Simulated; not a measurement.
# Vibrational modes of BN

BN, trigonal, space group R3m (No. 160), a = 2.489 Å and c = 9.664 Å. The arrows show how the atoms move in two of the vibrations at the zone centre; half a period later all arrows turn round. Modes computed with LDA by linear response.

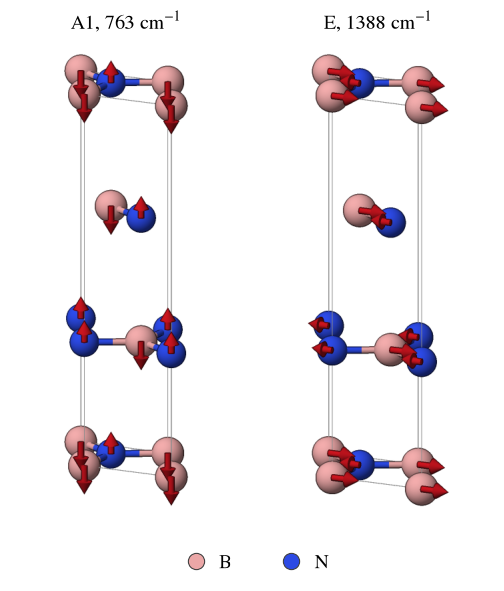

The A1 mode at 763 cm⁻¹: the B and N atoms move against each other, B 1.3 times as far as N, the inverse of their mass ratio. It absorbs infrared light. The E mode at 1388 cm⁻¹ is twofold, so the motion can also point elsewhere; in it the B and N atoms move against each other, B 1.3 times as far as N, the inverse of their mass ratio. The electric field that a polar vibration sets up near the zone centre splits off a longitudinal mode at a higher frequency, which isn't drawn here.

Cost of the run (DFPT phonons, LDA, BN, 2 atoms, k-mesh 9×9×9, cutoff 1142.9 eV): 22 s of wall time on 4 threads of Arm Neoverse V1, shared host.
